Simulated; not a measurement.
# Bilayer CdCl₂ as photoemission might map it

Two sheets of CdCl₂, cut from the crystal (space group P4̄m2), with relaxed atoms (a = 4.077 Å in the plane). On the left, the states along lines of the zone; on the right, cuts at fixed wave vector, each scaled to its own maximum. Taken from an LDA calculation by the program (a plane-wave cutoff of 420 eV and 6 × 6 × 1 k-points). Zero is the highest filled state on the path.

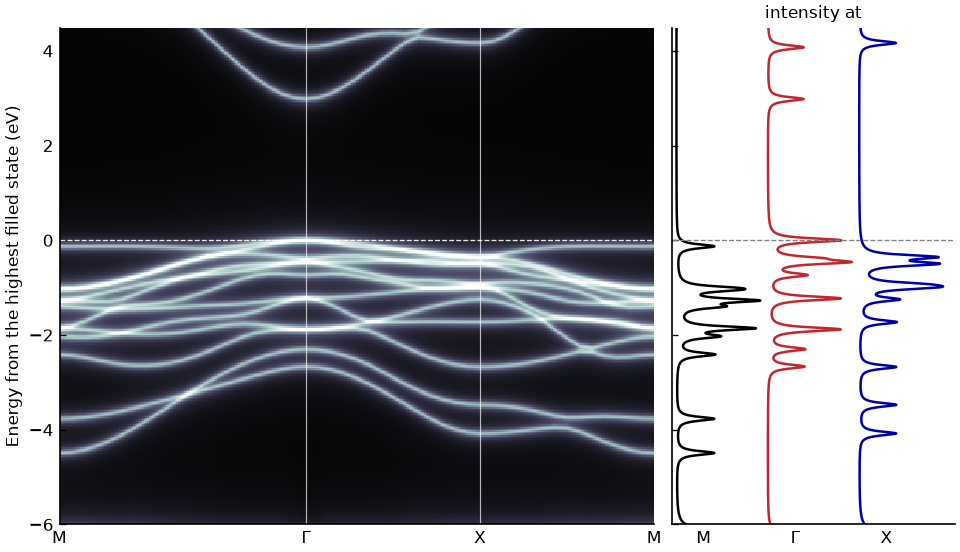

**At which energies does the curve at M peak, counting down from zero?** At −0.13 and −1.03 eV (and deeper ones).

**Is this a metal or does it have a gap?** The gap on the path is 2.98 eV and direct, at Γ.

For this picture levels are drawn 100 meV wide (full width at half height), and joined by number between the computed points, so a crossing can look like a narrow gap; bright means much weight. The map holds no matrix elements and no lifetime beyond the drawn width, so a measured spectrum would differ in brightness. Photoemission itself sees only the part below zero. CdCl₂ itself normally takes another structure. Gaps from this functional are too small as a rule. Spin–orbit coupling is left out.

Run time: 16 s on 4 threads of Intel Xeon at 2.60GHz (Ice Lake), shared host (SCF, states at listed k-points, fields at the nuclei and DOS, LDA, CdCl2, 6 atoms, k-mesh 6×6×1, cutoff 420 eV).
